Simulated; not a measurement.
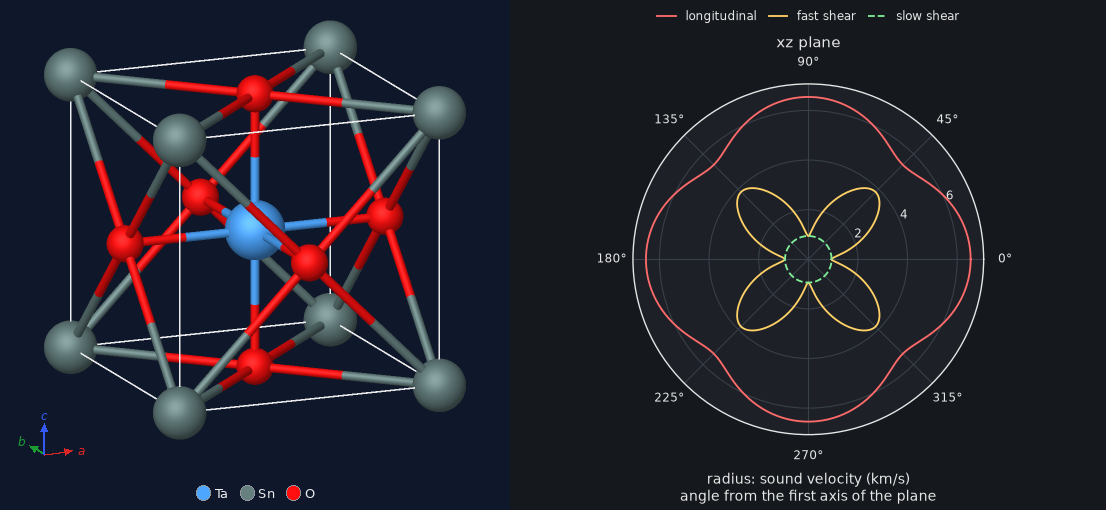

The figure shows the sound velocities against the direction of travel in the xz plane, from the elastic constants and the density for TaSnO₃, space group Pm-3m (No. 221). The cell is drawn beside the plot.

Structure:
```
CELL_PARAMETERS angstrom
4.02631 0.00000 0.00000
0.00000 4.02631 0.00000
0.00000 0.00000 4.02631
ATOMIC_POSITIONS crystal
Ta 0.50000 0.50000 0.50000
Sn 0.00000 0.00000 0.00000
O 0.00000 0.50000 0.50000
O 0.50000 0.00000 0.50000
O 0.50000 0.50000 0.00000
```

Method: elastic stress-strain coefficients at zero temperature from small strains of the given cell, Voigt order xx yy zz yz xz xy, Cartesian axes of the cell vectors; plane waves with PAW datasets, Γ-centred k mesh. Level: PBEsol, no spin polarisation.

wave cutoff 420 eV; k mesh 10×10×10; occupations Fermi–Dirac; smearing width 0.15 eV; ions relaxed; strain amplitude 0.005.

### How fast does sound travel along the Cartesian axes?

Along x the longitudinal wave runs at 6.54 km/s and the transverse ones at 0.94 and 0.94 km/s, the same along y and z; along x + y they run at 5.39, 3.83 and 0.94 km/s (density 8.84 g/cm³).

Caveats: cell is a saddle point at the zone centre; metal sensitive to the k mesh; no spin polarisation, a magnetic state may lie lower.

Time and hardware: the PBEsol elastic-constant run behind this (5 atoms in its input) took 99 s (wall time) on one thread of Arm Neoverse V1, with a peak memory of 0.56 GiB. Launch command: `dft run input.yaml --threads 1 --pin off --max-ram 3072MiB --backend cpu --events-out ev --progress --plain --runs-dir out`. The host was shared, and the program was a development build.
